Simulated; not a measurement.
# Angle-resolved view of the (100) face of CsCl-type VRu (slab V3Ru4), part 3 of 4

Aim: the bands that angle-resolved photoemission would see on the (100) face of CsCl-type VRu (slab V3Ru4), and the vacuum level.

DFT, PBEsol, plane-wave PAW, default files, scalar-relativistic (the session's first sound run).

So far, work function, upper face (eV): step 3 (relaxation) 4.28.

## (4) Bands by layer

This is the main run. States are solved along the surface zone's path and weighed by where they lie along the normal, since photoemission sees the top layers.

Contents of input.yaml:

```yaml
crystal:
  lattice:
    - [2.99, 0.0, 0.0]
    - [0.0, 2.99, 0.0]
    - [0.0, 0.0, 22.97]
  atoms:
    - { symbol: Ru, position: [1.0, 1.0, 0.6850779856], spin: 1.0 }
    - { symbol: V, position: [0.5, 0.5, 0.6336016825], spin: 2.0 }
    - { symbol: Ru, position: [1.0, 1.0, 0.565084893], spin: 1.0 }
    - { symbol: V, position: [0.5, 0.5, 0.5], spin: 2.0 }
    - { symbol: Ru, position: [1.0, 1.0, 0.434915107], spin: 1.0 }
    - { symbol: V, position: [0.5, 0.5, 0.3663983175], spin: 2.0 }
    - { symbol: Ru, position: [1.0, 1.0, 0.3149220144], spin: 1.0 }
magnetization:
  spin_polarized: true
kpoints:
  mp_grid: { grid: [12, 12, 1] }
scf:
  occupations: { method: fermi_dirac, width: 0.05 }
  n_extra_bands: 8
hamiltonian:
  xc: pbesol
  pseudopotentials: { kind: paw }
output:
  forces: true
  write_potential: true
  volumetric_format: []
  dos:
    projected: true
    de: 0.05
    e_range: [-30, 12]
    method: { smearing: { sigma: 0.15, scheme: gaussian } }
  eigenstates:
    kpoints:
      - [0.5, 0.5, 0.0]
      - [0.475, 0.475, 0.0]
      - [0.45, 0.45, 0.0]
      - [0.425, 0.425, 0.0]
      - [0.4, 0.4, 0.0]
      - [0.375, 0.375, 0.0]
      # [... 40 more points ...]
      - [0.5, 0.42857143, 0.0]
      - [0.5, 0.46428571, 0.0]
    e_range: [-8.0, 4.0]
    unfold:
      supercell_matrix: [[1, 0, 0], [0, 1, 0], [0, 0, 1]]
      layers:
        axis: 3
        edges: [0.140782, 0.400657, 0.414264, 0.585736, 0.599342, 0.859218]
```

Command:

```
$ dft run input.yaml --threads 4 --pin off --max-ram 14336MiB --backend cpu --events-out ev --progress --plain --runs-dir out
```

Numbers of over 12 decimals in the logs are rounded to 6 here.

The log of the run:

```text
[...]
Crystal: 7 atoms, lattice volume = 205.354 Å³
Basis set: ecut = 420 eV, 3873 PW (Γ), exchange–correlation on 40×40×320 points (8 copies of the dense FFT grid, shifted against one another)
Bands: 60, of which v1, the nominal top of the filled ones, is band 52 counted from 1 (51 counted from 0)
Symmetry: 16 space group operations
[...]
k-points: 28 of 144
[...]
Starting moments: Σ|m| = 10 μB on 7 of 7 sites
[...]
SCF iter   1: F=—  HF=-31927.095180 eV  |F-HF|=—  |Δ(HF+E_count)|=         —  Δρ=8.58e-2 (↑8.58e-2 ↓5.74e-2)  dr2=3.69e1  dr2_m=6.57e0  M=0.852 μB ∫|m|=1.853 μB  β_m=0.30  ethr=3.10e-3  ⟨swp⟩=8.2  Hψ=16641  notcnv=0
[...]
SCF iter  17: F=-31920.564458 eV  HF=-31920.564458 eV  |F-HF|=1.90e-9  |Δ(HF+E_count)|=  1.78e-10  Δρ=4.14e-7 (↑4.14e-7 ↓3.32e-7)  dr2=2.44e-9  dr2_m=3.10e-11  M=-0.000 μB ∫|m|=0.000 μB  ethr=8.51e-12  ⟨swp⟩=9.1  Hψ=24097  notcnv=0
SCF 1 converged in 17 iterations: F = -31920.564458 eV  dr2 = 2.44e-9
[...]
SCF converged after 17 iterations
Magnetization: -0.0000 μB (51.5000 up, 51.5000 down)
Absolute magnetization: 0.0000 μB (∫|ρ↑−ρ↓|, with the PAW one-centre terms)
[...]
Per-site moments (μB) at R_I (Å): [(-2.020658741321499e-6, 0.999250), (1.9832266553685806e-6, 0.999250), (-2.9982861855443287e-6, 1.068134), (5.746282488815457e-6, 1.068134), (-2.998286185448646e-6, 1.068134), (1.9832266553399378e-6, 0.999250), (-2.020658741343707e-6, 0.999250)]
Free energy (F): -31920.564458 eV
[...]
Internal energy: -31920.500349 eV  (E = F + TS)
E sigma→0 (E₀):  -31920.532403 eV
Entropy (-TS):   -0.064109 eV (-9.158 meV/atom)
Fermi energy:    7.407345 eV
[...]
--- Forces (eV/Å), atoms counted from 1 ---
  atom   1  Ru    -0.00000000    -0.00000000    -0.11137589
  atom   2  V      0.00000000     0.00000000     0.08760519
  atom   3  Ru    -0.00000000     0.00000000    -0.32492580
  atom   4  V      0.00000000     0.00000000     0.00000000
  atom   5  Ru    -0.00000000     0.00000000     0.32492580
  atom   6  V      0.00000000     0.00000000    -0.08760519
  atom   7  Ru     0.00000000    -0.00000000     0.11137589
  max |Σ_I F_I| component: 4.04e-28 eV/Å
--- Band table (eV; the first three rows and the last of 56) ---
  k-point 0 ↑: bands = [... 48 lower, 6.0695, 6.1025, 6.5916, 6.7093, 6.8295, 6.8393, 7.3653, 7.3653, ... 4 higher]
  k-point 1 ↑: bands = [... 48 lower, 5.9660, 6.2637, 6.2831, 6.7846, 7.0003, 7.0645, 7.3754, 7.8603, ... 4 higher]
  k-point 2 ↑: bands = [... 48 lower, 5.9637, 6.0532, 6.3610, 7.1413, 7.3849, 7.4335, 7.4829, 7.7128, ... 4 higher]
  k-point 27 ↓: bands = [... 48 lower, 7.2863, 7.7068, 7.7527, 7.9027, 7.9113, 8.1753, 8.1759, 8.3458, ... 4 higher]
```

It took 41 s on 4 threads of Arm Neoverse V1, shared host; peak memory 0.98 GiB.

This step gave:

* free energy: -31920.5645 eV
* energy at zero smearing: -31920.5324 eV
* smearing term TS: 0.06411 eV
* Fermi energy: 7.407 eV
* zero of energy: Fermi level
* share of occupied states in no projected shell: 0.016 of the occupied states in the window
* DOS at the Fermi level: 7.766 states/eV/cell
* work function, upper face: 4.265 eV
* work function, lower face: 4.265 eV

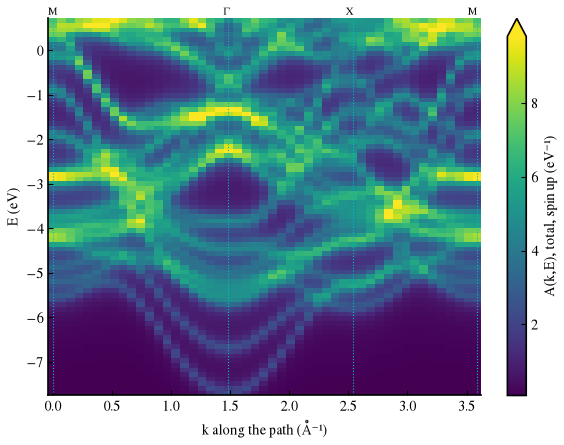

A(k,E), total, spin up over k along the path and E. Zero: Fermi level.

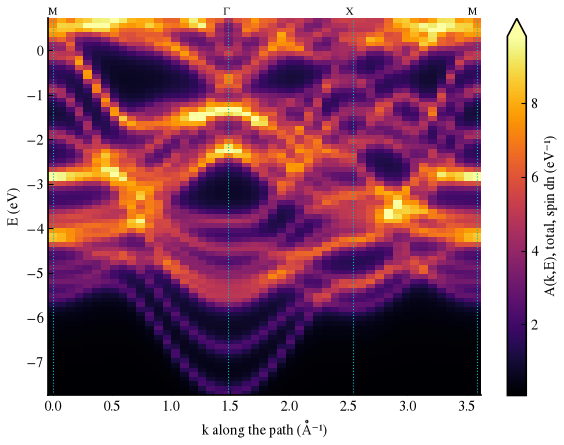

A(k,E), total, spin dn over k along the path and E. Zero: Fermi level.

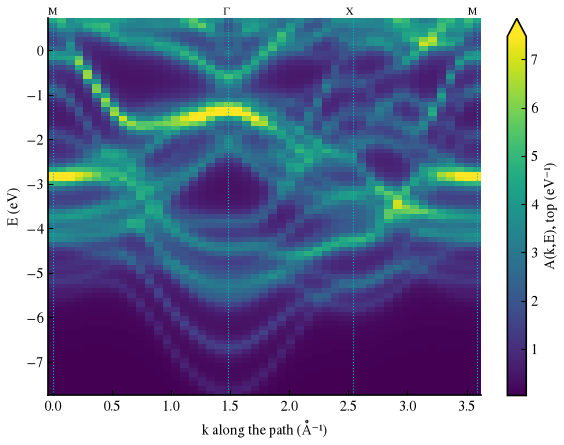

A(k,E), top over k along the path and E. Zero: Fermi level.

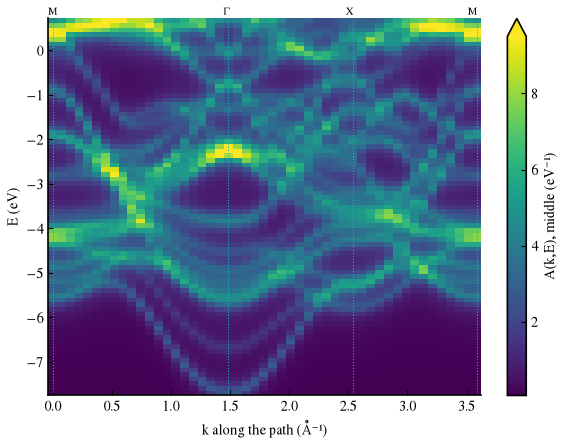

A(k,E), middle over k along the path and E. Zero: Fermi level.

Peaks of A(k,E) at the labelled points: for each region the eleven nearest the zero at most, each over 6 % of that point's highest, and the highest may be left out; weight and spread sum the levels within three half widths or 0.3 eV, so near peaks share levels. Peaks of the spectral function, the first 40 of 82 rows:

```csv
point,weight on,E (eV),A (1/eV),weight near the peak,rms spread of levels (eV)
M,total,-5.18,6.294,6,0.281
M,total,-4.86,6.49,4,0.166
M,total,-4.2,17.34,12,0.166
M,total,-3.78,10.84,10,0.195
M,total,-2.84,21.86,10,0.018
M,total,-1.9,9.586,4,0
M,total,-0.88,9.589,4,0
M,total,-0.12,10.87,6,0.2
M,total,0.48,16.2,12,0.184
M,top,-5.18,1.215,0.81,0.228
M,top,-4.86,1.038,0.686,0.161
M,top,-4.18,3.85,2.802,0.194
M,top,-3.74,3.91,3.084,0.213
M,top,-2.84,9.347,4.336,0.015
M,top,-1.9,1.837,0.683,0
M,top,-0.88,2.694,1.111,0
M,top,-0.12,4.4,1.895,0.045
M,middle,-5.54,4.014,2.629,0.174
M,middle,-5.2,3.454,3.942,0.294
M,middle,-4.86,3.879,2.348,0.165
M,middle,-4.22,7.909,5.214,0.118
M,middle,-4.1,7.886,5.594,0.168
M,middle,-2.82,2.95,1.222,0.017
M,middle,-1.9,5.362,2.39,0
M,middle,-0.88,3.717,1.569,0
M,middle,0.36,10.64,6.344,0.094
Γ,total,-5.54,9.888,8,0.176
Γ,total,-5.36,9.855,10,0.25
Γ,total,-4.98,7.543,6,0.167
Γ,total,-4.46,8.887,4,0.058
Γ,total,-3.84,9.303,4,0.026
Γ,total,-2.24,20.67,12,0.109
Γ,total,-1.34,22.93,10,0.015
Γ,total,-0.62,14.56,8,0.101
Γ,total,-0.04,10.82,6,0.179
Γ,total,0.34,7.239,10,0.338
Γ,top,-6.68,1.451,0.625,0
Γ,top,-5.32,3.019,2.577,0.224
Γ,top,-4.44,3.234,1.528,0.056
Γ,top,-3.84,2.424,1.008,0.025
```

The DOS has structure finer than the step of the table below, so its rows give means over 0.5 eV, whole bins alone (the curve runs from -9.53 to 0.375 eV). Peaks (eV: height): total -3.62: 12.5, -2.92: 12.2, -1.62: 12.0; Ru 4d -3.62: 8.80, -2.92: 7.91, -1.62: 8.70; V 3d -2.92: 3.49; Ru 5s -5.12: 1.03, -4.33: 0.778, -2.52: 0.532, -1.43: 0.554; V 4s -5.03: 0.854, -2.52: 0.298, -1.32: 0.410, -0.72: 0.223.

* holds the states left over by the projection beside any projected weight of its own, shared among the starred shells. The DOS by E, zero at the Fermi level; means over each step; values in states/eV/cell:

```csv
E (eV),total,Ru 4d,V 3d,Ru 5s,V 4s,Ru 5p*,V 4p*
-8.5,0,0,0,0,0,0,0
-8.0,0.0135,3.3e-5,1.8e-5,0.00783,0.00544,6.8e-5,6.3e-5
-7.5,0.246,0.00133,6.6e-4,0.142,0.0991,0.00162,0.00160
-7.0,0.357,0.00682,0.00280,0.199,0.141,0.00352,0.00379
-6.5,0.736,0.0382,0.0142,0.387,0.277,0.00919,0.0101
-6.0,1.14,0.229,0.0814,0.464,0.340,0.0140,0.0152
-5.5,4.28,2.18,0.813,0.663,0.566,0.0304,0.0306
-5.0,8.06,4.67,1.72,0.812,0.737,0.0556,0.0563
-4.5,8.51,5.49,1.81,0.633,0.431,0.0635,0.0751
-4.0,10.7,7.13,2.54,0.529,0.254,0.0926,0.107
-3.5,10.6,7.36,2.62,0.358,0.0670,0.0813,0.0863
-3.0,10.7,7.00,3.00,0.293,0.184,0.103,0.0950
-2.5,9.41,5.89,2.51,0.501,0.281,0.125,0.109
-2.0,8.71,5.68,2.24,0.358,0.168,0.144,0.120
-1.5,10.8,7.67,1.95,0.507,0.328,0.179,0.151
-1.0,4.27,2.77,0.986,0.156,0.197,0.0895,0.0692
-0.5,3.18,1.52,1.10,0.245,0.149,0.0956,0.0681
0.0,7.72,2.47,4.53,0.382,0.122,0.129,0.0893
```

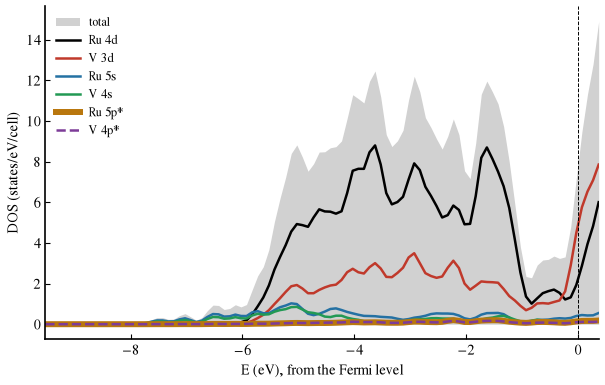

DOS against E.

This run's widths, added to any smearing of the DOS itself: Gaussian 0.2 eV, Lorentzian 0.2 eV plus 0.05 an eV of depth. Intensity against binding energy, zero at the Fermi level; values in % of the maximum within 13 eV:

```csv
binding energy (eV),21.2 eV,150 eV,900 eV,1486.7 eV,5414.7 eV
-1,2.11,2.40,2.03,2.02,2.10
0,21.0,38.6,17.1,16.2,16.9
1,45.4,43.9,45.4,45.5,46.5
2,82.7,81.4,81.9,81.7,82.3
3,96.6,99.3,94.8,94.3,93.5
4,91.7,88.6,92.2,92.5,94.8
5,58.0,56.9,59.8,60.8,69.5
6,11.2,11.6,12.3,13.0,19.9
7,2.89,3.19,3.46,3.79,7.31
8,1.41,1.46,1.55,1.63,2.49
9,0.868,0.873,0.905,0.927,1.16
```

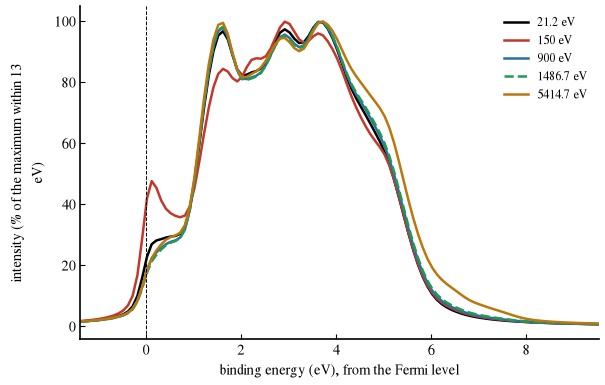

Intensity against binding energy.

Maxima picked by a test of local sharpness, so broad peaks and shoulders can be missing; peaks within 0.45 eV of a curve's cut are left out. Valence peaks, by row:

```csv
photon energy (eV),binding energy (eV),height (% of the maximum within 13 eV),main shell,its share (%)
21.2,3.65,100,Ru 4d,84.37
21.2,2.9,97.38,Ru 4d,82.45
21.2,1.6,96.91,Ru 4d,87.34
150,3.65,96.07,V 3d,60.21
150,2.95,100,V 3d,63.33
150,1.65,84.46,V 3d,53.42
150,0.15,47.82,V 3d,83.39
900,3.7,100,Ru 4d,93.1
900,2.9,95.68,Ru 4d,92.19
900,1.6,98.22,Ru 4d,93.95
1487,3.7,100,Ru 4d,94.73
1487,2.9,95.24,Ru 4d,94.11
1487,1.6,98.49,Ru 4d,95.01
5415,3.7,100,Ru 4d,90.9
5415,2.9,94.73,Ru 4d,90.67
5415,1.6,99.87,Ru 4d,89.58
```

The planar mean, electrostatic potential oscillates, so the rows of the table below give means over windows of 1 Å about each position, cut where the curve ends. Its maxima inside the range that stand out by 2 % of the span (Å: eV): 9.2: -7.54, 10.9: -8.56, 12.1: -8.56, 13.8: -7.54. Its minima: 7.3: -20.4, 10.0: -20.0, 11.5: -9.67, 12.9: -20.0, 15.6: -20.4.

From the Fermi level. The planar mean, electrostatic potential by z; means over each step:

```csv
z (Å),"planar mean, electrostatic potential (eV)"
0,4.26
1,4.26
2,4.26
3,4.26
4,4.24
5,4.02
6,1.53
7,-14.9
8,-13.5
9,-9.01
10,-17.1
11,-9.46
12,-9.55
13,-17.1
14,-8.92
15,-13.8
16,-14.5
17,1.77
18,4.04
19,4.24
20,4.26
21,4.26
22,4.26
```

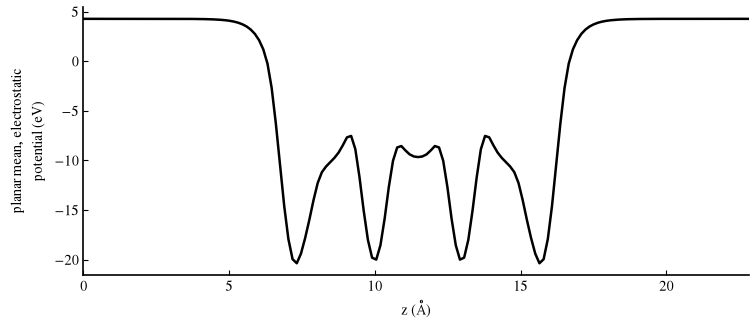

Planar mean, electrostatic potential, plotted against z.

Shapes are the site's partial DOS without matrix elements, which overweights lines from ligand s bands. The intensity by emission energy less the core level's binding energy, zero at the Fermi level; read off at these points; values in % of the unpolarised maximum:

```csv
emission energy less the core level's binding energy (eV),Ru L-beta2,V L-alpha
-9.50,5.88,0.807
-9.00,7.06,0.984
-8.50,8.65,1.23
-8.00,10.9,1.61
-7.50,14.1,2.23
-7.00,18.9,3.42
-6.50,26.2,6.31
-6.00,37.1,14.8
-5.50,51.4,33.7
-5.00,67.1,54.7
-4.50,81.6,70.7
-4.00,92.6,86.4
-3.50,98.7,96.0
-3.12,100.0,99.6
-3.00,99.9,100.0
-2.50,97.1,95.7
-2.00,91.1,84.7
-1.50,80.6,68.9
-1.00,65.4,51.6
-0.50,49.1,48.4
0.00,35.2,40.1
0.50,24.8,14.2
1.00,17.7,4.04
```

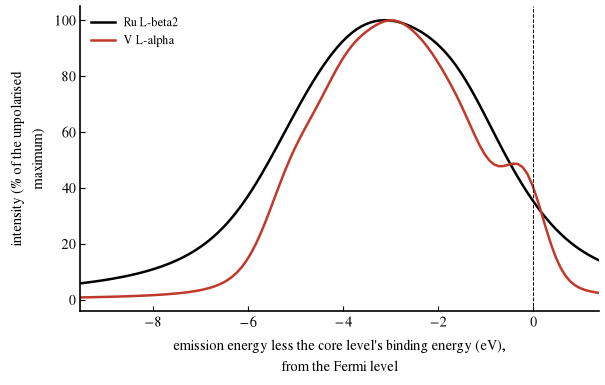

Intensity, plotted against emission energy less the core level's binding energy.

Sums over each group's atoms; left-over states aren't shared out by site. Site centres, by row:

```csv
group,element,shell,occupied states,centre of occupied part (eV),centre up to the window's top (eV)
layer 1,Ru,5s,0.7993,-3.255,-2.932
layer 1,Ru,4d,7.299,-2.73,-2.571
layer 2,V,4s,0.7102,-4.151,-4.005
layer 2,V,3d,3.818,-2.939,-2.352
layer 3,Ru,5s,0.8055,-4.73,-4.631
layer 3,Ru,4d,7.294,-3.377,-3.148
middle,V,4s,0.7188,-4.297,-4.197
middle,V,3d,3.809,-2.708,-2.052
other layers,Ru,5s,1.605,-3.995,-3.752
other layers,Ru,4d,14.59,-3.054,-2.861
other layers,V,4s,0.7102,-4.151,-4.005
other layers,V,3d,3.818,-2.939,-2.352
```

Shapes are the site's partial DOS without matrix elements, which overweights lines from ligand s bands. Emission peaks, by row:

```csv
line,energy (eV),height (%)
Ru L-beta2,-3.1,100
V L-alpha,-3,100
V L-alpha,-0.4,48.73
```

The spectra weight each projected shell by its atomic cross section (Dirac–Hartree–Slater) and angular factor, for linear light with the analyser at 54.7° from the polarisation. Broadening, on top of any smearing of the DOS itself: a Gaussian of 0.2 eV and a Lorentzian of 0.2 eV plus 0.05 times the binding energy (full widths), Fermi edge at 300 K. Each atom is damped by exp[−depth/(λ cos θ)], θ = 30° from the normal, λ from the universal curve. Curves are cut 10 eV under the photon energy, above any shell that the free atom's threshold puts out of reach, or at the lower edge of the window: 9.6 eV at 21.2 eV, 9.6 eV at 150 eV, 9.6 eV at 900 eV, 9.6 eV at 1486.7 eV and 9.6 eV at 5414.7 eV. A star in tables and legends marks shells that hold the states left over by the projection (1.6 % of the filled ones), a stand-in for orbitals that the files don't project on. Dipole terms alone, which is rough above 3 keV; no background, satellites or final-state effects.

Share of each shell in the spectrum's area (%), by photon energy:

```csv
shell,21.2 eV,150 eV,900 eV,1486.7 eV,5414.7 eV
Ru 5s,0.0,0.8,1.2,1.9,9.9
Ru 4d,83.0,36.7,91.4,92.6,83.7
V 4s,0.1,0.7,0.9,1.3,4.7
V 3d,16.8,61.7,6.3,3.9,1.2
```

Cross sections used, in Mb an electron:

```csv
shell,21.2 eV,150 eV,900 eV,1486.7 eV,5414.7 eV
Ru 5s,0.017,0.0090,5.9e-4,2.4e-4,2.0e-5
Ru 4d,3.8,0.047,0.0049,0.0013,1.9e-5
V 4s,0.075,0.013,6.7e-4,2.5e-4,1.5e-5
V 3d,2.0,0.22,8.7e-4,1.4e-4,7.1e-7
```

Regions along c: top from 13.8 to 19.7 Å, middle from 9.5 to 13.5 Å.

The largest force component on a free atom is 0.111 eV/Å, so the geometry isn't quite at rest for these settings. The starting moments died away, so the state found is non-magnetic. At the Fermi level the DOS is 7.77 states/eV a cell, and on the broadened curves V 3d holds 62 % of the total there.

[end of part 3 of 4]

[Logs are printed without paths, hosts, clocks, repeated set-up lines and the standing remarks that a program may print on its own settings, such as how far it seeks lower states.]

[Hosts, paths, dates, database ids (printed as entryN), source tags and the programs' standing remarks are cut or masked in the printed files.]

[Maps of the electrostatic potential energy from the program leave out the sawtooth potential of an applied field or a dipole correction, so their vacuum need not be flat; work functions include it.]
